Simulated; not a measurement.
# LiNa− (doublet): B3LYP, wB97M-V over a scan of the distance Li1–Na2, aug-cc-pVTZ

How well do these functionals follow the top wave-function level for LiNa− (doublet) over a scan of the distance Li1–Na2?

Program: an electronic-structure code, Gaussian basis. Level of theory: aug-cc-pVTZ, all electrons in the functionals. These are calculated values, not measurements.

To be run: B3LYP, wB97M-V, at 2.633 Å; 3.024 Å; 3.318 Å; 3.706 Å; 3.966 Å; 4.595 Å; 5.206 Å; 6.078 Å; 7.210 Å; 9.001 Å; 11.515 Å.

38 further runs of the same task are left out: 20 for a known fault of the program, 11 that didn't finish, 7 set aside as unsound or not needed.

### Step 1. The system

The geometry derives from a PBE0/def2-TZVPD stationary point (not a proven minimum). One bond is set to the value named and the two fragments are kept rigid.

2 atoms, charge -1, spin multiplicity 2.

Atoms are counted from 1 here; the program's logs count them from 0.

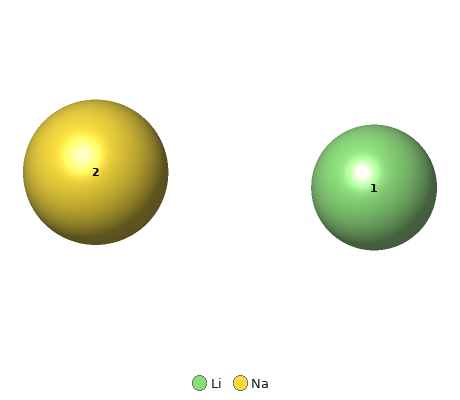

The structure; lithium green, sodium yellow; atoms are numbered from 1 in the order of the file.

Geometry (Å):

```tsv
atom	x (Å)	y (Å)	z (Å)
Li1	0.00000	0.00000	0.00000
Na2	0.00000	0.00000	3.31800
```

No dispersion term is added; wB97M-V holds VV10 nonlocal correlation. B3LYP takes the VWN-RPA correlation.

The geometry shown and the zero of energy belong to the point 3.318 Å. The yardstick, FCI, and other wave-function levels (R restricted, U unrestricted, valence and pair active spaces) come from earlier runs.

### Step 2. B3LYP, 2.633 Å

The input, in.yaml:

```yaml
crystal:
  periodic: [false, false, false]
  atoms:
    - {symbol: Li, position_ang: [0.000000, 0.000000, 0.000000]}
    - {symbol: Na, position_ang: [0.000000, 0.000000, 2.633000]}
basis:
  gaussian: {orbitals: aug-cc-pVTZ}
total_charge: -1
magnetization: {spin_polarized: true, initial_magnetization: 1}
hamiltonian: {xc: {name: B3LYP}}
```

Run with:

```console
dft run in.yaml --threads 1 --pin off --events-out ev --progress --plain --max-ram 2393MiB
```

Output:

```text
Functional definition: B3LYP
  name "B3LYP"
  cite "Stephens, Devlin, Chabalowski & Frisch, J. Phys. Chem. 98, 11623 (1994) doi:10.1021/j100096a001"
  cite "Becke, Phys. Rev. A 38, 3098 (1988) doi:10.1103/PhysRevA.38.3098"
  cite "Lee, Yang & Parr, Phys. Rev. B 37, 785 (1988) doi:10.1103/PhysRevB.37.785"
  cite "Vosko, Wilk & Nusair, Can. J. Phys. 58, 1200 (1980) doi:10.1139/p80-159"
  parameter a0 = 0.2
  parameter ax = 0.72
  parameter ac = 0.81
  exchange = (1 - a0 - ax)*slater_x + ax*b88_x + a0*exact_x
  correlation = (1 - ac)*vwn_rpa_c + ac*lyp_c
469 factors; their error is unknown
mean field evaluation 1: about -4621.1940 eV, gradient 1.8e0 eV
mean field evaluation 2: about -4621.2411 eV, gradient 1.3e0 eV
mean field evaluation 4: about -4621.2844 eV, gradient 1.7e-1 eV
mean field evaluation 8: about -4621.2950 eV, gradient 7.8e-3 eV
mean field evaluation 16: about -4621.2950 eV, gradient 4.0e-5 eV
mean field evaluation 32: about -4621.2950 eV, gradient 9.1e-3 eV
mean field evaluation 64: about -4621.2950 eV, gradient 3.1e-4 eV
mean field evaluation 96: about -4617.2221 eV, gradient 5.1e0 eV
mean field -4621.29499242 eV, -169.8294585452 hartree, gradient 1.4e-5 eV, S^2 0.779063; 11 other end points of the search recorded, 0 dependent functions left out
reference -4621.29515393 eV, -169.8294644804 hartree; 8, 7 occupied and 88, 89 virtual orbitals, 469 factors
Total energy: -4621.29515393 eV, -169.8294644804 hartree
```

It took 23 s on 1 thread of Arm Neoverse V1, shared host.

From the report: ⟨S²⟩ of the determinant 0.779 (pure doublet: 0.75).

### Step 3. B3LYP, 3.024 Å

Changes to in.yaml since step 2:

```diff
@@ -4,3 +4,3 @@
     - {symbol: Li, position_ang: [0.000000, 0.000000, 0.000000]}
-    - {symbol: Na, position_ang: [0.000000, 0.000000, 2.633000]}
+    - {symbol: Na, position_ang: [0.000000, 0.000000, 3.024000]}
 basis:
```

Same command.

Output, cut to the lines that bear on the results:

```text
Functional definition: B3LYP
  name "B3LYP"
  cite "Stephens, Devlin, Chabalowski & Frisch, J. Phys. Chem. 98, 11623 (1994) doi:10.1021/j100096a001"
  cite "Becke, Phys. Rev. A 38, 3098 (1988) doi:10.1103/PhysRevA.38.3098"
  cite "Lee, Yang & Parr, Phys. Rev. B 37, 785 (1988) doi:10.1103/PhysRevB.37.785"
  cite "Vosko, Wilk & Nusair, Can. J. Phys. 58, 1200 (1980) doi:10.1139/p80-159"
[...]
469 factors; their error is unknown
[...]
mean field -4621.44196370 eV, -169.8348596400 hartree, gradient 2.4e-5 eV, S^2 0.791314; 12 other end points of the search recorded, 0 dependent functions left out
reference -4621.44212778 eV, -169.8348656700 hartree; 8, 7 occupied and 88, 89 virtual orbitals, 469 factors
Total energy: -4621.44212778 eV, -169.8348656700 hartree
```

Wall time 24 s (1 thread of Arm Neoverse V1, shared host).

From the report: ⟨S²⟩ of the determinant 0.791 (pure doublet: 0.75).

### Step 4. B3LYP, 3.318 Å

Changes to in.yaml since step 3:

```diff
@@ -4,3 +4,3 @@
     - {symbol: Li, position_ang: [0.000000, 0.000000, 0.000000]}
-    - {symbol: Na, position_ang: [0.000000, 0.000000, 3.024000]}
+    - {symbol: Na, position_ang: [0.000000, 0.000000, 3.318000]}
 basis:
```

Same command.

Output, cut to the lines that bear on the results:

```text
Functional definition: B3LYP
  name "B3LYP"
  cite "Stephens, Devlin, Chabalowski & Frisch, J. Phys. Chem. 98, 11623 (1994) doi:10.1021/j100096a001"
  cite "Becke, Phys. Rev. A 38, 3098 (1988) doi:10.1103/PhysRevA.38.3098"
  cite "Lee, Yang & Parr, Phys. Rev. B 37, 785 (1988) doi:10.1103/PhysRevB.37.785"
  cite "Vosko, Wilk & Nusair, Can. J. Phys. 58, 1200 (1980) doi:10.1139/p80-159"
[...]
469 factors; their error is unknown
[...]
mean field -4621.45671033 eV, -169.8354015688 hartree, gradient 2.1e-5 eV, S^2 0.800083; 11 other end points of the search recorded, 0 dependent functions left out
reference -4621.45687673 eV, -169.8354076839 hartree; 8, 7 occupied and 88, 89 virtual orbitals, 469 factors
Total energy: -4621.45687673 eV, -169.8354076839 hartree
```

Wall time 22 s (1 thread of Arm Neoverse V1, shared host).

From the report: ⟨S²⟩ of the determinant 0.800 (pure doublet: 0.75).

### Step 5. B3LYP, 3.706 Å

Changes to in.yaml since step 4:

```diff
@@ -4,3 +4,3 @@
     - {symbol: Li, position_ang: [0.000000, 0.000000, 0.000000]}
-    - {symbol: Na, position_ang: [0.000000, 0.000000, 3.318000]}
+    - {symbol: Na, position_ang: [0.000000, 0.000000, 3.706000]}
 basis:
```

The command is unchanged.

Output, cut to the lines that bear on the results:

```text
Functional definition: B3LYP
  name "B3LYP"
  cite "Stephens, Devlin, Chabalowski & Frisch, J. Phys. Chem. 98, 11623 (1994) doi:10.1021/j100096a001"
  cite "Becke, Phys. Rev. A 38, 3098 (1988) doi:10.1103/PhysRevA.38.3098"
  cite "Lee, Yang & Parr, Phys. Rev. B 37, 785 (1988) doi:10.1103/PhysRevB.37.785"
  cite "Vosko, Wilk & Nusair, Can. J. Phys. 58, 1200 (1980) doi:10.1139/p80-159"
[...]
469 factors; their error is unknown
[...]
mean field -4621.42025529 eV, -169.8340618706 hartree, gradient 3.2e-5 eV, S^2 0.808918; 11 other end points of the search recorded, 0 dependent functions left out
reference -4621.42042543 eV, -169.8340681234 hartree; 8, 7 occupied and 88, 89 virtual orbitals, 469 factors
Total energy: -4621.42042543 eV, -169.8340681234 hartree
```

Wall time 23 s (1 thread of Arm Neoverse V1, shared host).

From the report: ⟨S²⟩ of the determinant 0.809 (pure doublet: 0.75).

From 3.318 Å: +0.8 kcal/mol.

### Step 6. B3LYP, 3.966 Å

Changes to in.yaml since step 5:

```diff
@@ -4,3 +4,3 @@
     - {symbol: Li, position_ang: [0.000000, 0.000000, 0.000000]}
-    - {symbol: Na, position_ang: [0.000000, 0.000000, 3.706000]}
+    - {symbol: Na, position_ang: [0.000000, 0.000000, 3.966000]}
 basis:
```

Launched as before.

Output, cut to the lines that bear on the results:

```text
Functional definition: B3LYP
  name "B3LYP"
  cite "Stephens, Devlin, Chabalowski & Frisch, J. Phys. Chem. 98, 11623 (1994) doi:10.1021/j100096a001"
  cite "Becke, Phys. Rev. A 38, 3098 (1988) doi:10.1103/PhysRevA.38.3098"
  cite "Lee, Yang & Parr, Phys. Rev. B 37, 785 (1988) doi:10.1103/PhysRevB.37.785"
  cite "Vosko, Wilk & Nusair, Can. J. Phys. 58, 1200 (1980) doi:10.1139/p80-159"
[...]
469 factors; their error is unknown
[...]
mean field -4621.38086514 eV, -169.8326143093 hartree, gradient 2.9e-5 eV, S^2 0.812384; 11 other end points of the search recorded, 0 dependent functions left out
reference -4621.38103739 eV, -169.8326206393 hartree; 8, 7 occupied and 88, 89 virtual orbitals, 469 factors
Total energy: -4621.38103739 eV, -169.8326206393 hartree
```

It took 21 s on 1 thread of Arm Neoverse V1, shared host.

From the report: ⟨S²⟩ of the determinant 0.812 (pure doublet: 0.75).

From 3.318 Å: +1.7 kcal/mol.

### Step 7. B3LYP, 4.595 Å

Changes to in.yaml since step 6:

```diff
@@ -4,3 +4,3 @@
     - {symbol: Li, position_ang: [0.000000, 0.000000, 0.000000]}
-    - {symbol: Na, position_ang: [0.000000, 0.000000, 3.966000]}
+    - {symbol: Na, position_ang: [0.000000, 0.000000, 4.595000]}
 basis:
```

The command is unchanged.

Output, cut to the lines that bear on the results:

```text
Functional definition: B3LYP
  name "B3LYP"
  cite "Stephens, Devlin, Chabalowski & Frisch, J. Phys. Chem. 98, 11623 (1994) doi:10.1021/j100096a001"
  cite "Becke, Phys. Rev. A 38, 3098 (1988) doi:10.1103/PhysRevA.38.3098"
  cite "Lee, Yang & Parr, Phys. Rev. B 37, 785 (1988) doi:10.1103/PhysRevB.37.785"
  cite "Vosko, Wilk & Nusair, Can. J. Phys. 58, 1200 (1980) doi:10.1139/p80-159"
[...]
469 factors; their error is unknown
[...]
mean field -4621.28080500 eV, -169.8289371671 hartree, gradient 4.0e-5 eV, S^2 0.812151; 10 other end points of the search recorded, 0 dependent functions left out
reference -4621.28098158 eV, -169.8289436563 hartree; 8, 7 occupied and 88, 89 virtual orbitals, 469 factors
Total energy: -4621.28098158 eV, -169.8289436563 hartree
```

It took 15 s on 1 thread of Arm Neoverse V1, shared host.

From the report: ⟨S²⟩ of the determinant 0.812 (pure doublet: 0.75).

From 3.318 Å: +4.1 kcal/mol.

### Step 8. B3LYP, 5.206 Å

Changes to in.yaml since step 7:

```diff
@@ -4,3 +4,3 @@
     - {symbol: Li, position_ang: [0.000000, 0.000000, 0.000000]}
-    - {symbol: Na, position_ang: [0.000000, 0.000000, 4.595000]}
+    - {symbol: Na, position_ang: [0.000000, 0.000000, 5.206000]}
 basis:
```

Launched as before.

Output, cut to the lines that bear on the results:

```text
Functional definition: B3LYP
  name "B3LYP"
  cite "Stephens, Devlin, Chabalowski & Frisch, J. Phys. Chem. 98, 11623 (1994) doi:10.1021/j100096a001"
  cite "Becke, Phys. Rev. A 38, 3098 (1988) doi:10.1103/PhysRevA.38.3098"
  cite "Lee, Yang & Parr, Phys. Rev. B 37, 785 (1988) doi:10.1103/PhysRevB.37.785"
  cite "Vosko, Wilk & Nusair, Can. J. Phys. 58, 1200 (1980) doi:10.1139/p80-159"
[...]
469 factors; their error is unknown
[...]
mean field -4621.20407779 eV, -169.8261174942 hartree, gradient 7.7e-6 eV, S^2 0.803259; 9 other end points of the search recorded, 0 dependent functions left out
reference -4621.20425844 eV, -169.8261241328 hartree; 8, 7 occupied and 88, 89 virtual orbitals, 469 factors
Total energy: -4621.20425844 eV, -169.8261241328 hartree
```

Run time: 13 s. Hardware: 1 thread of Arm Neoverse V1, shared host.

From the report: ⟨S²⟩ of the determinant 0.803 (pure doublet: 0.75).

From 3.318 Å: +5.8 kcal/mol.

### Step 9. B3LYP, 6.078 Å

Changes to in.yaml since step 8:

```diff
@@ -4,3 +4,3 @@
     - {symbol: Li, position_ang: [0.000000, 0.000000, 0.000000]}
-    - {symbol: Na, position_ang: [0.000000, 0.000000, 5.206000]}
+    - {symbol: Na, position_ang: [0.000000, 0.000000, 6.078000]}
 basis:
```

Same command.

Output, cut to the lines that bear on the results:

```text
Functional definition: B3LYP
  name "B3LYP"
  cite "Stephens, Devlin, Chabalowski & Frisch, J. Phys. Chem. 98, 11623 (1994) doi:10.1021/j100096a001"
  cite "Becke, Phys. Rev. A 38, 3098 (1988) doi:10.1103/PhysRevA.38.3098"
  cite "Lee, Yang & Parr, Phys. Rev. B 37, 785 (1988) doi:10.1103/PhysRevB.37.785"
  cite "Vosko, Wilk & Nusair, Can. J. Phys. 58, 1200 (1980) doi:10.1139/p80-159"
[...]
469 factors; their error is unknown
[...]
mean field -4621.13855332 eV, -169.8237095142 hartree, gradient 6.4e-6 eV, S^2 0.786779; 13 other end points of the search recorded, 0 dependent functions left out
reference -4621.13873875 eV, -169.8237163285 hartree; 8, 7 occupied and 88, 89 virtual orbitals, 469 factors
Total energy: -4621.13873875 eV, -169.8237163285 hartree
```

Wall time 20 s (1 thread of Arm Neoverse V1, shared host).

From the report: ⟨S²⟩ of the determinant 0.787 (pure doublet: 0.75).

From 3.318 Å: +7.3 kcal/mol.

### Step 10. B3LYP, 7.210 Å

Changes to in.yaml since step 9:

```diff
@@ -4,3 +4,3 @@
     - {symbol: Li, position_ang: [0.000000, 0.000000, 0.000000]}
-    - {symbol: Na, position_ang: [0.000000, 0.000000, 6.078000]}
+    - {symbol: Na, position_ang: [0.000000, 0.000000, 7.210000]}
 basis:
```

Same command.

Output, cut to the lines that bear on the results:

```text
Functional definition: B3LYP
  name "B3LYP"
  cite "Stephens, Devlin, Chabalowski & Frisch, J. Phys. Chem. 98, 11623 (1994) doi:10.1021/j100096a001"
  cite "Becke, Phys. Rev. A 38, 3098 (1988) doi:10.1103/PhysRevA.38.3098"
  cite "Lee, Yang & Parr, Phys. Rev. B 37, 785 (1988) doi:10.1103/PhysRevB.37.785"
  cite "Vosko, Wilk & Nusair, Can. J. Phys. 58, 1200 (1980) doi:10.1139/p80-159"
[...]
469 factors; their error is unknown
[...]
mean field -4621.10846339 eV, -169.8226037298 hartree, gradient 6.1e-6 eV, S^2 0.772225; 12 other end points of the search recorded, 0 dependent functions left out
reference -4621.10865546 eV, -169.8226107882 hartree; 8, 7 occupied and 88, 89 virtual orbitals, 469 factors
Total energy: -4621.10865546 eV, -169.8226107882 hartree
```

Wall time 19 s (1 thread of Arm Neoverse V1, shared host).

From the report: ⟨S²⟩ of the determinant 0.772 (pure doublet: 0.75).

From 3.318 Å: +8.0 kcal/mol.

### Step 11. B3LYP, 9.001 Å

Changes to in.yaml since step 10:

```diff
@@ -4,3 +4,3 @@
     - {symbol: Li, position_ang: [0.000000, 0.000000, 0.000000]}
-    - {symbol: Na, position_ang: [0.000000, 0.000000, 7.210000]}
+    - {symbol: Na, position_ang: [0.000000, 0.000000, 9.001000]}
 basis:
```

Same command.

Output, cut to the lines that bear on the results:

```text
Functional definition: B3LYP
  name "B3LYP"
  cite "Stephens, Devlin, Chabalowski & Frisch, J. Phys. Chem. 98, 11623 (1994) doi:10.1021/j100096a001"
  cite "Becke, Phys. Rev. A 38, 3098 (1988) doi:10.1103/PhysRevA.38.3098"
  cite "Lee, Yang & Parr, Phys. Rev. B 37, 785 (1988) doi:10.1103/PhysRevB.37.785"
  cite "Vosko, Wilk & Nusair, Can. J. Phys. 58, 1200 (1980) doi:10.1139/p80-159"
[...]
469 factors; their error is unknown
[...]
mean field -4621.11853052 eV, -169.8229736900 hartree, gradient 1.4e-5 eV, S^2 0.763954; 11 other end points of the search recorded, 0 dependent functions left out
reference -4621.11873508 eV, -169.8229812074 hartree; 8, 7 occupied and 88, 89 virtual orbitals, 469 factors
Total energy: -4621.11873508 eV, -169.8229812074 hartree
```

Wall time 18 s (1 thread of Arm Neoverse V1, shared host).

From the report: ⟨S²⟩ of the determinant 0.764 (pure doublet: 0.75).

From 3.318 Å: +7.8 kcal/mol.

### Step 12. B3LYP, 11.515 Å

Changes to in.yaml since step 11:

```diff
@@ -4,3 +4,3 @@
     - {symbol: Li, position_ang: [0.000000, 0.000000, 0.000000]}
-    - {symbol: Na, position_ang: [0.000000, 0.000000, 9.001000]}
+    - {symbol: Na, position_ang: [0.000000, 0.000000, 11.515000]}
 basis:
```

Launched as before.

Output, cut to the lines that bear on the results:

```text
Functional definition: B3LYP
  name "B3LYP"
  cite "Stephens, Devlin, Chabalowski & Frisch, J. Phys. Chem. 98, 11623 (1994) doi:10.1021/j100096a001"
  cite "Becke, Phys. Rev. A 38, 3098 (1988) doi:10.1103/PhysRevA.38.3098"
  cite "Lee, Yang & Parr, Phys. Rev. B 37, 785 (1988) doi:10.1103/PhysRevB.37.785"
  cite "Vosko, Wilk & Nusair, Can. J. Phys. 58, 1200 (1980) doi:10.1139/p80-159"
[...]
469 factors; their error is unknown
[...]
mean field -4621.15916049 eV, -169.8244668139 hartree, gradient 1.5e-5 eV, S^2 0.761276; 8 other end points of the search recorded, 0 dependent functions left out
reference -4621.15938451 eV, -169.8244750463 hartree; 8, 7 occupied and 88, 89 virtual orbitals, 469 factors
Total energy: -4621.15938451 eV, -169.8244750463 hartree
```

It took 7.5 s on 1 thread of Arm Neoverse V1, shared host.

From the report: ⟨S²⟩ of the determinant 0.761 (pure doublet: 0.75).

From 3.318 Å: +6.9 kcal/mol.

### Step 13. wB97M-V, 2.633 Å

The input, in.yaml:

```yaml
crystal:
  periodic: [false, false, false]
  atoms:
    - {symbol: Li, position_ang: [0.000000, 0.000000, 0.000000]}
    - {symbol: Na, position_ang: [0.000000, 0.000000, 2.633000]}
basis:
  gaussian: {orbitals: aug-cc-pVTZ}
total_charge: -1
magnetization: {spin_polarized: true, initial_magnetization: 1}
hamiltonian: {xc: {name: wB97M-V}}
output: {forces: true, orbitals: {seedname: orbitals}}
```

Launched as before.

Output, cut to the lines that bear on the results:

```text
Functional definition: wB97M-V
  name "wB97M-V"
  cite "Mardirossian & Head-Gordon, J. Chem. Phys. 144, 214110 (2016) doi:10.1063/1.4952647"
  cite "Becke, J. Chem. Phys. 107, 8554 (1997) doi:10.1063/1.475007"
  cite "Vydrov & Van Voorhis, J. Chem. Phys. 133, 244103 (2010) doi:10.1063/1.3521275"
  # Of w^i u^j: cxij and so on, Table III.
[...]
  gx(w, u) = 1 - cx + cx01*u + cx10*w
  gss(w, u) = css00 + css04*u^4 + css10*w + css20*w^2 + css43*w^4*u^3
  gos(w, u) = cos00 + cos10*w + (cos20 + cos21*u)*w^2 + (cos60 + cos61*u)*w^6
[...]
      + integral(e_c_pw_mod_opposite_spin*gos(b97_w_opposite, b97_u_opposite)) + vv10(b, c)
469 factors; their error is unknown
236 factors; integrals over basis functions are off by at most 1.1e-4 eV
[...]
a density is far from that of the atoms, so the factors are made again for it
507 factors; integrals over basis functions are off by at most 1.1e-3 eV
241 factors; integrals over basis functions are off by at most 1.1e-4 eV
[...]
mean field -4619.74138221 eV, -169.7723644229 hartree, gradient 1.6e-5 eV, S^2 0.758866; 0 other end points of the search recorded, 0 dependent functions left out
[...]
reference -4619.74101691 eV, -169.7723509984 hartree; 8, 7 occupied and 88, 89 virtual orbitals, 507 factors
Total energy: -4619.74101691 eV, -169.7723509984 hartree
Atom 0 at     0.000000     0.000000     0.000000 Å, force    -0.000000    -0.000000    -0.573596 eV/Å
Atom 1 at     0.000000     0.000000     2.633000 Å, force     0.000000    -0.000000     0.573596 eV/Å
Dipole moment:    -0.000000     0.000000     0.889809 e Å
```

It took 51 s on 1 thread of Arm Neoverse V1, shared host; peak memory 0.32 GiB.

From the report: ⟨S²⟩ of the determinant 0.759 (pure doublet: 0.75).

### Step 14. wB97M-V, 3.024 Å

The input, in.yaml:

```yaml
crystal:
  periodic: [false, false, false]
  atoms:
    - {symbol: Li, position_ang: [0.000000, 0.000000, 0.000000]}
    - {symbol: Na, position_ang: [0.000000, 0.000000, 3.024000]}
basis:
  gaussian: {orbitals: aug-cc-pVTZ}
total_charge: -1
magnetization: {spin_polarized: true, initial_magnetization: 1}
hamiltonian: {xc: {name: wB97M-V}}
output: {orbitals: {seedname: orbitals}}
```

The command is unchanged.

Output, cut to the lines that bear on the results:

```text
Functional definition: wB97M-V
  name "wB97M-V"
  cite "Mardirossian & Head-Gordon, J. Chem. Phys. 144, 214110 (2016) doi:10.1063/1.4952647"
  cite "Becke, J. Chem. Phys. 107, 8554 (1997) doi:10.1063/1.475007"
  cite "Vydrov & Van Voorhis, J. Chem. Phys. 133, 244103 (2010) doi:10.1063/1.3521275"
  # Of w^i u^j: cxij and so on, Table III.
[...]
  gx(w, u) = 1 - cx + cx01*u + cx10*w
  gss(w, u) = css00 + css04*u^4 + css10*w + css20*w^2 + css43*w^4*u^3
  gos(w, u) = cos00 + cos10*w + (cos20 + cos21*u)*w^2 + (cos60 + cos61*u)*w^6
[...]
      + integral(e_c_pw_mod_opposite_spin*gos(b97_w_opposite, b97_u_opposite)) + vv10(b, c)
469 factors; their error is unknown
236 factors; integrals over basis functions are off by at most 1.2e-4 eV
[...]
mean field -4619.85218715 eV, -169.7764364295 hartree, gradient 1.7e-5 eV, S^2 0.760770; 4 other end points of the search recorded, 0 dependent functions left out
reference -4619.85180722 eV, -169.7764224674 hartree; 8, 7 occupied and 88, 89 virtual orbitals, 469 factors
Total energy: -4619.85180722 eV, -169.7764224674 hartree
```

Wall time 31 s (1 thread of Arm Neoverse V1, shared host); peak memory 0.32 GiB.

From the report: ⟨S²⟩ of the determinant 0.761 (pure doublet: 0.75).

### Step 15. wB97M-V, 3.318 Å

Changes to in.yaml since step 14:

```diff
@@ -4,3 +4,3 @@
     - {symbol: Li, position_ang: [0.000000, 0.000000, 0.000000]}
-    - {symbol: Na, position_ang: [0.000000, 0.000000, 3.024000]}
+    - {symbol: Na, position_ang: [0.000000, 0.000000, 3.318000]}
 basis:
```

Launched as before.

Output, cut to the lines that bear on the results:

```text
Functional definition: wB97M-V
  name "wB97M-V"
  cite "Mardirossian & Head-Gordon, J. Chem. Phys. 144, 214110 (2016) doi:10.1063/1.4952647"
  cite "Becke, J. Chem. Phys. 107, 8554 (1997) doi:10.1063/1.475007"
  cite "Vydrov & Van Voorhis, J. Chem. Phys. 133, 244103 (2010) doi:10.1063/1.3521275"
  # Of w^i u^j: cxij and so on, Table III.
[...]
  gx(w, u) = 1 - cx + cx01*u + cx10*w
  gss(w, u) = css00 + css04*u^4 + css10*w + css20*w^2 + css43*w^4*u^3
  gos(w, u) = cos00 + cos10*w + (cos20 + cos21*u)*w^2 + (cos60 + cos61*u)*w^6
[...]
      + integral(e_c_pw_mod_opposite_spin*gos(b97_w_opposite, b97_u_opposite)) + vv10(b, c)
469 factors; their error is unknown
236 factors; integrals over basis functions are off by at most 1.1e-4 eV
[...]
mean field -4619.84627648 eV, -169.7762192163 hartree, gradient 1.4e-5 eV, S^2 0.760595; 7 other end points of the search recorded, 0 dependent functions left out
reference -4619.84594301 eV, -169.7762069615 hartree; 8, 7 occupied and 88, 89 virtual orbitals, 469 factors
Total energy: -4619.84594301 eV, -169.7762069615 hartree
```

Run time: 44 s. Hardware: 1 thread of Arm Neoverse V1, shared host; peak memory 0.35 GiB.

From the report: ⟨S²⟩ of the determinant 0.761 (pure doublet: 0.75).

(Part 1 of 2 ends here.)
